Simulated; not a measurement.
## NMR shift of metallic TiOs from a Zeeman field

Aim: the contact shift that conduction electrons give to the nuclei of TiOs, and how far it is converged.

Calculated with an electronic-structure code; DFT, PBE, plane-wave PAW, default files (PAW set soft_2), collinear spin, scalar-relativistic.

## Step 1: Starting point

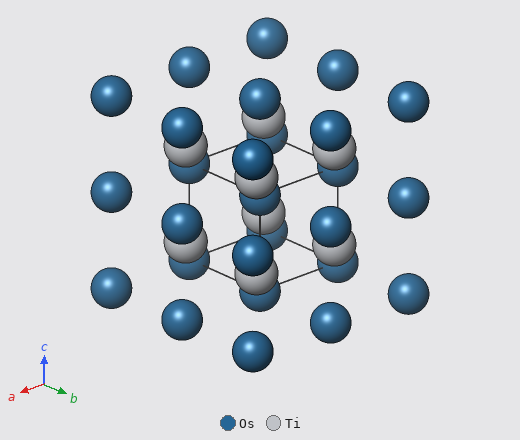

The cell as given, from a free direction (osmium blue, titanium light grey). 2×2×2 cells are drawn. Some periodic images of atoms are drawn too.

The cell is an entry of the Crystallography Open Database; it need not be the form that is stable at ambient conditions.

## Step 2: The crystal in a Zeeman field

A field acting on the spins alone polarises the electrons at the Fermi level, and through exchange the cores. The spin density that this leaves at a nucleus gives the contact field (2μ₀/3) μB ρ_s, and its ratio to B is the isotropic contact shift K; the spin-dipolar anisotropy is not included. The field, 300 T, is far above laboratory fields so that the moment stands clear of numerical noise; it splits the spins by 35 meV, against a smearing of 50 meV. The net moment comes from states near the Fermi level, so the mesh must be dense.

The input, input.yaml:

```yaml
crystal:
  lattice:
    - [3.08, 0.0, 0.0]
    - [0.0, 3.08, 0.0]
    - [0.0, 0.0, 3.08]
  atoms:
    - { symbol: Os, position: [0.0, 0.0, 0.0] }
    - { symbol: Ti, position: [0.5, 0.5, 0.5] }
kpoints:
  mp_grid: { grid: [17, 17, 17] }
scf:
  lower_state_search: "off"
  occupations: { method: fermi_dirac, width: 0.05 }
  convergence: { dr2_threshold: 1.0e-10 }
hamiltonian:
  xc: pbe
output:
  efg:
    contact_densities: true
    quadrupole_moments_barn: { Os: 0.856, Ti: 0.302 }
  forces: false
  dos: { de: 0.02 }
  write_density: true
  write_potential: true
  elf: true
  volumetric_format: npy
magnetization:
  spin_polarized: true
  magnetic_field: 300
```

Started as:

```console
$ dft run input.yaml --threads 4 --pin off --max-ram 8192MiB --backend cpu --events-out ev --progress --plain --runs-dir out
```

Numbers of over 12 decimals in the logs are rounded to 6 here.

What it wrote:

```text
[a pick of lines, long numbers rounded; other set-up, energy and force rows are left out]
Functional definition: PBE
Basis set: ecut = 420 eV, 587 PW (Γ)
Symmetry: 48 space group operations
k-points: 165 of 4913
SCF iter   1: F=—  HF=-13886.704669 eV  |F-HF|=—  |Δ(HF+E_count)|=         —  Δρ=6.63e-2 (↑6.61e-2 ↓6.63e-2)  dr2=8.10e0  dr2_m=3.46e-5  M=0.015 μB ∫|m|=0.015 μB  β_m=1.00  ethr=3.10e-3  ⟨swp⟩=4.4  Hψ=26737  notcnv=0
preconditioner: auto → none  [metal: Δε(μ)=0.007 eV  Ē_g=6.924 eV  σ=0.050 eV  W_gap=0.04  n_scr=6 (ndim 8)  ℏωp=23.8 eV  f_vac=0.000  D(μ)=0.88/eV (n_scr^D=6)  sad-step TF]
SCF iter   2: F=—  HF=-13883.637368 eV  |F-HF|=—  |Δ(HF+E_count)|=    3.07e0  Δρ=5.78e-2 (↑5.05e-2 ↓5.78e-2)  dr2=9.54e-1  dr2_m=6.38e-1  M=2.027 μB ∫|m|=2.027 μB  ethr=3.10e-3  ⟨swp⟩=2.8  Hψ=14684  notcnv=0  defer=452
SCF iter   3: F=—  HF=-13885.450988 eV  |F-HF|=—  |Δ(HF+E_count)|=         —  Δρ=6.34e-2 (↑6.34e-2 ↓3.96e-2)  dr2=5.56e-1  dr2_m=5.71e-1  M=0.119 μB ∫|m|=0.187 μB  β_m=0.30  ethr=3.10e-3  ⟨swp⟩=1.0  Hψ=6496  notcnv=0  defer=450
SCF iter   4: F=—  HF=-13885.464291 eV  |F-HF|=—  |Δ(HF+E_count)|=   1.33e-2  Δρ=4.01e-2 (↑4.01e-2 ↓3.06e-2)  dr2=1.19e-1  dr2_m=2.89e-1  M=0.091 μB ∫|m|=0.159 μB  β_m=0.30  ethr=1.98e-3  ⟨swp⟩=2.0  Hψ=10019  notcnv=0  defer=450
SCF iter   5: F=—  HF=-13885.540162 eV  |F-HF|=—  |Δ(HF+E_count)|=   7.59e-2  Δρ=2.64e-2 (↑2.35e-2 ↓2.64e-2)  dr2=9.75e-2  dr2_m=1.45e-1  M=0.071 μB ∫|m|=0.138 μB  β_m=0.30  ethr=4.24e-4  ⟨swp⟩=2.6  Hψ=13153  notcnv=0  defer=473
SCF iter   6: F=—  HF=-13885.571848 eV  |F-HF|=—  |Δ(HF+E_count)|=   3.17e-2  Δρ=1.78e-2 (↑1.71e-2 ↓1.78e-2)  dr2=1.02e-2  dr2_m=7.51e-2  M=0.054 μB ∫|m|=0.115 μB  β_m=0.30  ethr=3.48e-4  ⟨swp⟩=2.0  Hψ=8863  notcnv=0  defer=471
SCF iter   7: F=—  HF=-13885.595164 eV  |F-HF|=—  |Δ(HF+E_count)|=   2.33e-2  Δρ=1.21e-2 (↑1.21e-2 ↓1.19e-2)  dr2=5.08e-5  dr2_m=3.87e-2  M=0.042 μB ∫|m|=0.098 μB  β_m=0.30  ethr=3.63e-5  ⟨swp⟩=1.6  Hψ=9076  notcnv=0  defer=443
SCF iter   8: F=—  HF=-13885.605733 eV  |F-HF|=—  |Δ(HF+E_count)|=   1.06e-2  Δρ=8.68e-3 (↑8.68e-3 ↓8.66e-3)  dr2=2.43e-5  dr2_m=2.01e-2  M=0.034 μB ∫|m|=0.084 μB  β_m=0.65  ethr=1.82e-7  ⟨swp⟩=2.0  Hψ=11121  notcnv=0  defer=443
SCF iter   9: F=—  HF=-13885.618521 eV  |F-HF|=—  |Δ(HF+E_count)|=   1.28e-2  Δρ=2.79e-3 (↑2.79e-3 ↓1.23e-3)  dr2=8.17e-3  dr2_m=1.74e-4  M=0.010 μB ∫|m|=0.033 μB  β_m=0.45  ethr=8.66e-8  ⟨swp⟩=2.5  Hψ=12940  notcnv=0  defer=443
SCF iter  10: F=—  HF=-13885.617755 eV  |F-HF|=—  |Δ(HF+E_count)|=         —  Δρ=3.64e-4 (↑3.64e-4 ↓2.37e-4)  dr2=1.33e-4  dr2_m=8.13e-6  M=0.007 μB ∫|m|=0.007 μB  β_m=0.45  ethr=8.66e-8  ⟨swp⟩=5.1  Hψ=22776  notcnv=0  defer=302
SCF iter  11: F=—  HF=-13885.617849 eV  |F-HF|=—  |Δ(HF+E_count)|=   9.42e-5  Δρ=7.24e-4 (↑6.06e-4 ↓7.24e-4)  dr2=8.91e-4  dr2_m=3.31e-6  M=0.007 μB ∫|m|=0.007 μB  β_m=0.25  ethr=8.66e-8  ⟨swp⟩=2.0  Hψ=13866  notcnv=0  defer=324  recentre
SCF iter  12: F=—  HF=-13885.617745 eV  |F-HF|=—  |Δ(HF+E_count)|=   1.04e-4  Δρ=1.57e-4 (↑1.57e-4 ↓1.14e-4)  dr2=5.24e-6  dr2_m=4.35e-6  M=0.007 μB ∫|m|=0.007 μB  β_m=0.49  ethr=8.66e-8  ⟨swp⟩=2.0  Hψ=10820  notcnv=0  defer=324
SCF iter  13: F=—  HF=-13885.617747 eV  |F-HF|=—  |Δ(HF+E_count)|=   1.55e-6  Δρ=3.43e-5 (↑3.40e-5 ↓3.43e-5)  dr2=1.41e-9  dr2_m=3.11e-7  M=0.007 μB ∫|m|=0.007 μB  β_m=0.81  ethr=1.87e-8  ⟨swp⟩=1.8  Hψ=7703  notcnv=0  defer=324
SCF iter  14: F=—  HF=-13885.617748 eV  |F-HF|=—  |Δ(HF+E_count)|=   7.68e-7  Δρ=1.04e-5 (↑8.29e-6 ↓1.04e-5)  dr2=2.98e-9  dr2_m=2.32e-8  M=0.007 μB ∫|m|=0.007 μB  β_m=0.90  ethr=5.02e-12  ⟨swp⟩=3.0  Hψ=13089  notcnv=0  defer=324
SCF iter  15: F=—  HF=-13885.617748 eV  |F-HF|=—  |Δ(HF+E_count)|=   2.65e-8  Δρ=1.55e-6 (↑1.50e-6 ↓1.55e-6)  dr2=1.48e-9  dr2_m=2.37e-10  M=0.007 μB ∫|m|=0.007 μB  β_m=0.82  ethr=5.02e-12  ⟨swp⟩=2.9  Hψ=11961  notcnv=0  defer=324
SCF iter  16: F=—  HF=-13885.617748 eV  |F-HF|=—  |Δ(HF+E_count)|=  1.64e-10  Δρ=7.04e-7 (↑7.04e-7 ↓6.61e-7)  dr2=2.58e-10  dr2_m=6.51e-11  M=0.007 μB ∫|m|=0.007 μB  β_m=0.78  ethr=5.02e-12  ⟨swp⟩=2.0  Hψ=10899  notcnv=0  defer=324
SCF iter  17: F=-13885.617748 eV  HF=-13885.617748 eV  |F-HF|=3.64e-12  |Δ(HF+E_count)|=  6.18e-11  Δρ=2.20e-7 (↑2.20e-7 ↓1.87e-7)  dr2=1.82e-11  dr2_m=6.80e-12  M=0.007 μB ∫|m|=0.007 μB  β_m=0.87  ethr=1.00e-12  ⟨swp⟩=4.7  Hψ=17147  notcnv=0
SCF iter  18: F=-13885.617748 eV  HF=-13885.617748 eV  |F-HF|=3.64e-12  |Δ(HF+E_count)|=  7.28e-12  Δρ=4.09e-8 (↑4.09e-8 ↓3.61e-8)  dr2=4.94e-13  dr2_m=2.52e-13  M=0.007 μB ∫|m|=0.007 μB  β_m=0.93  ethr=1.00e-12  ⟨swp⟩=1.0  Hψ=14738  notcnv=0
SCF iter  19: F=-13885.617748 eV  HF=-13885.617748 eV  |F-HF|=0.00e0  |Δ(HF+E_count)|=  3.64e-12  Δρ=5.47e-9 (↑4.73e-9 ↓5.47e-9)  dr2=1.05e-14  dr2_m=4.69e-15  M=0.007 μB ∫|m|=0.007 μB  ethr=1.00e-12  ⟨swp⟩=1.0  Hψ=14738  notcnv=0
SCF converged after 19 iterations
Magnetization: 0.0074 μB (14.0037 up, 13.9963 down)
Absolute magnetization: 0.0074 μB (∫|ρ↑−ρ↓|, with the PAW one-centre terms)
Per-site moments (μB) at R_I (Å): [(0.000501131, 1.100285), (0.00449155, 1.100285)]
Free energy (F): -13885.617748 eV
Fermi energy:    20.362687 eV
--- PAW observables at the nuclei: V_zz in 10²¹ V/m², potentials from the cell's mean, atoms counted from 1 ---
  atom   1  Os V_zz =    +0.000000   η = 0.0000   by run symmetry: forbidden   C_q = +0.0000 MHz
            electrostatic potential = -15461.619311 V   contact ρ = 10311596.815674 e/Å³   contact ρ_s (e/Å³): all electrons -0.018717, valence -0.017986
  atom   2  Ti V_zz =    -0.000000   η = 0.0000   by run symmetry: forbidden   C_q = -0.0000 MHz
            electrostatic potential = -2541.315006 V   contact ρ = 56791.267037 e/Å³   contact ρ_s (e/Å³): all electrons -0.001684, valence +0.006506
--- Band table (eV; the first three rows and the last of 330) ---
  k-point 0 ↑: bands = ["-65.5810", "-36.6267", "-24.9688", "-24.9688", "-24.9688", "-12.7763", "-12.7763", "-12.7763", "11.8101", "15.0573", "15.0573", "18.9991", "18.9991", "18.9991", "22.1955", "22.1955", "24.0032", "24.0032", "24.0032", "29.2444", "29.2444"]
  k-point 1 ↑: bands = ["-65.5808", "-36.6262", "-24.9735", "-24.9682", "-24.9682", "-12.7850", "-12.7764", "-12.7764", "11.8863", "15.0933", "15.1151", "18.9846", "18.9846", "19.0270", "22.1178", "22.2228", "23.8299", "23.8299", "23.9572", "28.9657", "29.5040"]
  k-point 2 ↑: bands = ["-65.5802", "-36.6246", "-24.9869", "-24.9664", "-24.9664", "-12.8099", "-12.7766", "-12.7766", "12.1105", "15.2002", "15.2831", "18.9445", "18.9445", "19.1096", "21.8932", "22.3009", "23.3971", "23.3971", "23.8228", "28.2402", "30.1935"]
  k-point 164 ↓: bands = ["-65.5296", "-36.5244", "-25.0526", "-25.0523", "-25.0523", "-12.9374", "-12.9374", "-12.9363", "16.6492", "16.6955", "16.6955", "18.7600", "18.7896", "18.7896", "21.7297", "21.7297", "23.3760", "23.3760", "27.1504", "29.8645", "30.0432"]
```

Wall time 7.8 s (4 threads of Arm Neoverse V1, shared host); peak memory 0.51 GiB.

The moment is 0.00740 μB a cell, a spin susceptibility of 6.88 × 10⁻⁶ emu per mole of atoms. With 7.769 T for 1 e/Å³:

```
site  nucleus  contact shift (ppm)  from valence states  rest (mostly cores)
  Os    189Os                 -485                 -466                  -19
  Ti     47Ti                  -44                  169                 -212
```

The split depends on the files: semicore shells that they treat as valence count in the first part.

## Step 3: Is the response linear?

The shift is a ratio that holds only while the moment grows in step with the field, so the field is doubled.

input.yaml: that of step 2 with these lines changed.

```diff
@@ -21,9 +21,4 @@
   forces: false
-  dos: { de: 0.02 }
-  write_density: true
-  write_potential: true
-  elf: true
-  volumetric_format: npy
 magnetization:
   spin_polarized: true
-  magnetic_field: 300
+  magnetic_field: 600
```

What it wrote:

```text
[a pick of lines, long numbers rounded; other set-up, energy and force rows are left out]
[...]
Basis set: ecut = 420 eV, 587 PW (Γ)
Symmetry: 48 space group operations
k-points: 165 of 4913
[...]
SCF converged after 19 iterations
Magnetization: 0.0147 μB (14.0074 up, 13.9926 down)
Absolute magnetization: 0.0148 μB (∫|ρ↑−ρ↓|, with the PAW one-centre terms)
Per-site moments (μB) at R_I (Å): [(0.00100668, 1.100285), (0.00889858, 1.100285)]
Free energy (F): -13885.617940 eV
Fermi energy:    20.363547 eV
[...]
atom   1  Os V_zz =    +0.000000   η = 0.0000   by run symmetry: forbidden   C_q = +0.0000 MHz
[...]
atom   2  Ti V_zz =    +0.000000   η = 0.0000   by run symmetry: forbidden   C_q = +0.0000 MHz
[...]
```

Run time: 6.8 s. Hardware: 4 threads; peak memory 0.49 GiB; 24 s of CPU time.

The moment goes from 0.00740 to 0.0147 μB, a factor of 1.99, and the shift of Os from -485 to -476 ppm. The response is linear on all sites, to 3 % of the larger of shift and valence part or 3 ppm; the largest move is +9 ppm, on Os.

## Step 4: Other settings

Each row names what differs in the settings from the first run, the PAW files staying the same unless named (PBE, default files (PAW set soft_2), mesh 17×17×17, fermi dirac smearing of 0.05 eV, cutoff 420 eV, 300 T). Shifts in ppm; times on 4 threads of Arm Neoverse V1, shared host.

```
                 run   time  χ_s (10⁻⁶ emu/mol)    Os   Ti
           first run  7.8 s                6.88  -485  -44
          mesh 6×6×6  2.2 s                8.64  -552  -39
              PBEsol  7.2 s                6.85  -372  -45
fermi dirac 0.025 eV  7.2 s                8.03  -689  -85
```

## Step 5: Results

| Quantity | Value |
| --- | --- |
| 189Os contact shift | -485 ppm |
| 47Ti contact shift | -44 ppm |
| spin susceptibility | 6.88 × 10⁻⁶ emu per mole of atoms |

The spin part of the Knight shift is -485 ppm on Os and -44 ppm on Ti in the first run. For its size, with shifts under 60 ppm counted as 60, Ti moves most with the settings. No row of the table has a finer mesh on this cell, so the value may still hold a sampling error; the coarser mesh 6×6×6 differs by +5 ppm on Ti. Narrowing the smearing to 0.025 eV on the same mesh changes the shift of Ti by -41 ppm; a narrower smearing also needs a finer mesh, so this mixes a real change with noise. Another functional changes the shift of Ti by -1 ppm (PBEsol). Over the rows of this table on the first cell the shift spans -689 to -372 ppm on Os and -85 to -39 ppm on Ti. On Ti the cores give a negative part that outweighs the valence part, as is usual where d states carry the induced moment. 3 further runs of this session (failed, refused or on trial settings) are not shown. The orbital shift is left out; on d- and f-block metals such as Os and Ti it can be large. Spin-orbit coupling is missing.

[Logs are printed without paths, hosts, clocks, repeated set-up lines and the standing remarks that a program may print on its own settings, such as how far it seeks lower states.]

[Hosts, paths, dates, database ids (printed as entryN), source tags and the programs' standing remarks are cut or masked in the printed files.]
